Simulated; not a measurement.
# BaF2 (Frankdicksonite): what the settings do to the optical spectrum, part 2 of 2

How far do the settings move the optical read-outs of BaF2 (Frankdicksonite)?

DFT, PBE, plane-wave PAW, default files, scalar-relativistic, independent-particle optical response without local fields.

So far. Step 5 (Scissors of 1.2 eV): ε∞ goes from 2.52 to 2.39, the least direct gap goes from 6.93 to 8.13 eV, the onset goes from 6.93 to 8.13 eV and the main peak goes from 9.84 to 11.0 eV, at about the same cost.

## 6. Scissors of 1.6 eV (continued)

The Im ε has structure finer than the step of the table below, so its rows give means over 0.5 eV, whole bins alone (the curve runs from 0 to 14 eV). Peaks (eV: height): base run 8.90: 2.01, 9.85: 5.22, 11.85: 3.66, 12.75: 2.53; scissors of 1.6 eV 10.50: 2.01, 11.45: 5.22, 13.45: 3.66.

The runs together. The Im ε by photon energy; means over each step:

| photon energy (eV) | base run | scissors of 1.6 eV |
| --- | --- | --- |
| 6.5 | 2.7e-5 | 0 |
| 7.0 | 0.133 | 0 |
| 7.5 | 0.427 | 0 |
| 8.0 | 0.860 | 0 |
| 8.5 | 0.994 | 0.0786 |
| 9.0 | 1.54 | 0.366 |
| 9.5 | 3.31 | 0.775 |
| 10.0 | 4.28 | 1.01 |
| 10.5 | 3.65 | 1.47 |
| 11.0 | 2.27 | 2.64 |
| 11.5 | 1.51 | 4.52 |
| 12.0 | 2.60 | 3.65 |
| 12.5 | 1.96 | 2.58 |
| 13.0 | 1.87 | 1.39 |
| 13.5 | 1.10 | 2.79 |

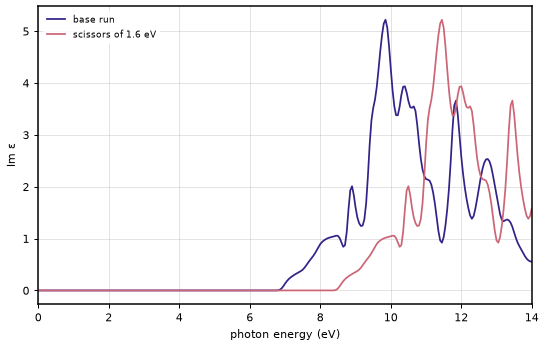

Im ε against photon energy.

ε∞ goes from 2.52 to 2.35, the least direct gap goes from 6.93 to 8.53 eV, the onset goes from 6.93 to 8.53 eV and the main peak goes from 9.84 to 11.4 eV, at about the same cost.

## 7. Scissors of 2 eV

Contents of input.yaml:

```yaml
crystal:
  lattice:
    - [0.0, 3.10005, 3.10005]
    - [3.10005, 0.0, 3.10005]
    - [3.10005, 3.10005, 0.0]
  atoms:
    - { symbol: Ba, position: [0.0, 0.0, 0.0] }
    - { symbol: F, position: [0.75, 0.75, 0.75] }
    - { symbol: F, position: [0.25, 0.25, 0.25] }
kpoints:
  mp_grid: { grid: [7, 7, 7] }
scf:
  occupations: { method: fixed }
hamiltonian:
  xc: pbe
  pseudopotentials: { kind: paw }
output:
  optics:
    e_range: [0, 14]
    de: 0.05
    sigma: 0.1
    scissors: 2.0
    nscf_kmesh: { grid: [6, 6, 6] }
    bands: { spectra_wanted_up_to: 14 }
```

On the command line:

```bash
> dft run input.yaml --threads 4 --pin off --max-ram 8192MiB --backend cpu --events-out ev --progress --plain --runs-dir out
```

Numbers of over 12 decimals in the logs are rounded to 6 here.

Output:

```text
[...]
Crystal: 3 atoms, lattice volume = 59.585 Å³
Basis set: ecut = 420 eV, 1211 PW (Γ)
Bands: 16, of which v1, the nominal top of the filled ones, is band 12 counted from 1 (11 counted from 0)
[...]
k-points: 20 of 343
[...]
SCF 1 converged in 10 iterations: F = -7572.404374 eV  dr2 = 1.36e-14
[...]
SCF converged after 10 iterations
Free energy (F): -7572.404374 eV
[...]
Fermi energy:    3.108638 eV
[...]
(head of the table of spectra)
# eps_inf(xx yy zz) = 2.320853 2.320853 2.320853
# eps_inf_bands = all
# eps_inf_summed_bands(xx yy zz) = 2.092561 2.092561 2.092561
# eps_inf_completed(xx yy zz) = 2.320853 2.320853 2.320853
# k_sum = mesh_cells
# eps2_relative_error = 0.0015
# eps_inf_relative_error = 0.0042
# f_sum_n_eff(xx yy zz) = 10.355049 10.355049 10.355049 of n_electrons = 24.000000
# f_sum_n_eff_momentum_only(xx yy zz) = 9.328308 9.328308 9.328308
# n_bands = 26
# n_bands_set_by = photon_energy
# valid_up_to_ev = 15.864331
# evaluated_top_ev = 42.500000
# all_electron_strengths = true
# band_completion = completed
# lanczos_steps = 14
# wanted_up_to_ev = 14.000000
# change_inside_cells = 0.0012 (estimated)
```

The job ended after 3.4 s (4 threads of Intel Xeon 6975P-C (Granite Rapids), shared host; peak memory 0.71 GiB; 12 s of CPU time).

Read-outs, printed or worked out from the files:

| Quantity | Value |
| --- | --- |
| electronic dielectric constant ε∞, mean over x, y and z (by symmetry where fewer were run) | 2.321 |
| absorption onset, first axis (α over 10⁴ cm⁻¹, or the direct gap if that lies higher) | 8.926 eV |
| main peak of Im epsilon, first axis | 11.84 eV |
| least direct gap on the mesh | 8.926 eV |
| bands summed | 26 |
| spectra valid up to | 15.86 eV |
| electrons in the f-sum | 10.36 |

The Im ε has structure finer than the step of the table below, so its rows give means over 0.5 eV, whole bins alone (the curve runs from 0 to 14 eV). Peaks (eV: height): base run 8.90: 2.01, 9.85: 5.22, 11.85: 3.66, 12.75: 2.53; scissors of 2 eV 10.90: 2.01, 11.85: 5.22, 13.85: 3.66.

The runs together. Table of Im ε by photon energy; means over each step:

| photon energy (eV) | base run | scissors of 2 eV |
| --- | --- | --- |
| 6.5 | 2.7e-5 | 0 |
| 7.0 | 0.133 | 0 |
| 7.5 | 0.427 | 0 |
| 8.0 | 0.860 | 0 |
| 8.5 | 0.994 | 2.8e-5 |
| 9.0 | 1.54 | 0.133 |
| 9.5 | 3.31 | 0.427 |
| 10.0 | 4.28 | 0.860 |
| 10.5 | 3.65 | 0.993 |
| 11.0 | 2.27 | 1.54 |
| 11.5 | 1.51 | 3.31 |
| 12.0 | 2.60 | 4.28 |
| 12.5 | 1.96 | 3.65 |
| 13.0 | 1.87 | 2.27 |
| 13.5 | 1.10 | 1.51 |

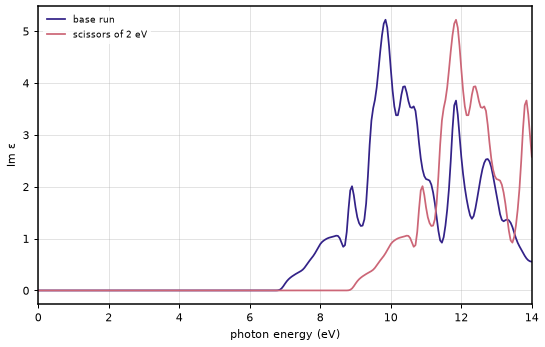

Im ε against photon energy.

ε∞ goes from 2.52 to 2.32, the least direct gap goes from 6.93 to 8.93 eV, the onset goes from 6.93 to 8.93 eV and the main peak goes from 9.84 to 11.8 eV, at about the same cost.

## 8. The ladder

Times are for 4 threads of Intel Xeon 6975P-C (Granite Rapids), shared host. The runs compared:

| no. | run | absorption onset, first axis (α over 10⁴ cm⁻¹, or the direct gap if that lies higher) (eV) | electronic dielectric constant ε∞, mean over x, y and z (by symmetry where fewer were run) | main peak of Im epsilon, first axis (eV) | time | memory (GiB) |
| --- | --- | --- | --- | --- | --- | --- |
| 1 | spectrum | 6.926 | 2.517 | 9.842 | 3.8 s | 0.70 |
| 2 | scissors of 0.4 eV | 7.326 | 2.472 | 10.24 | 3.8 s | 0.74 |
| 3 | scissors of 0.8 eV | 7.726 | 2.431 | 10.64 | 3.6 s | 0.74 |
| 4 | scissors of 1.2 eV | 8.126 | 2.392 | 11.04 | 3.8 s | 0.74 |
| 5 | scissors of 1.6 eV | 8.526 | 2.355 | 11.44 | 3.5 s | 0.75 |
| 6 | scissors of 2 eV | 8.926 | 2.321 | 11.84 | 3.4 s | 0.71 |

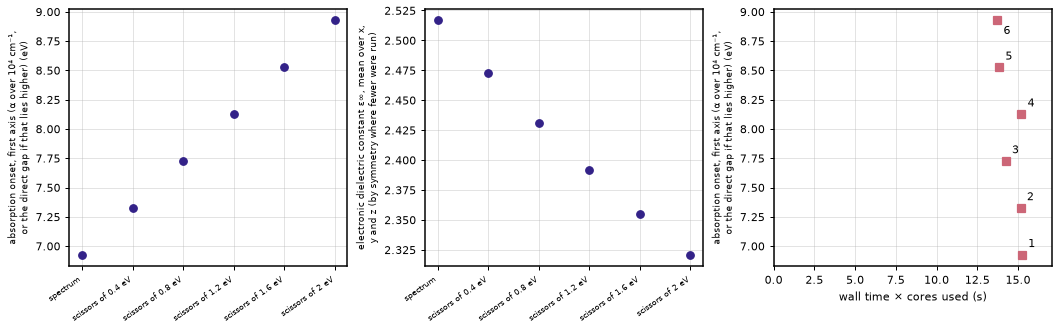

The series as plots; the last panel sets the first result against cost, with the runs numbered as in the table.

## 9. Results

| Property | Result |
| --- | --- |
| electronic dielectric constant ε∞, mean over x, y and z (by symmetry where fewer were run) (independent particles) | 2.52 |
| absorption onset, first axis (α over 10⁴ cm⁻¹, or the direct gap if that lies higher) | 6.93 eV |
| main peak of Im epsilon, first axis | 9.84 eV |

**Reading.** ε∞ moves most in “scissors of 2 eV” (-8 %), “scissors of 1.6 eV” (-6 %) and “scissors of 1.2 eV” (-5 %). Absorption passes 10⁴ cm⁻¹ from the direct gap on, 6.93 eV, in the ultraviolet, so the visible is passed. Across the runs of step 8 the absorption onset, first axis (α over 10⁴ cm⁻¹, or the direct gap if that lies higher) runs from 6.93 eV (spectrum) to 8.93 eV (scissors of 2 eV). Excitons and phonon-assisted transitions are missing, and so are local fields; PBE gaps are as a rule too small, which pulls the onset down and ε∞ up. In the base run ε includes the program's bounded estimate of what the bands above those summed add. Spin-orbit coupling is left out although heavy atoms are present.

[Logs are printed without paths, hosts, clocks, repeated set-up lines and the standing remarks that a program may print on its own settings, such as how far it seeks lower states.]

[Hosts, paths, dates, database ids (printed as entryN), source tags and the programs' standing remarks are cut or masked in the printed files.]
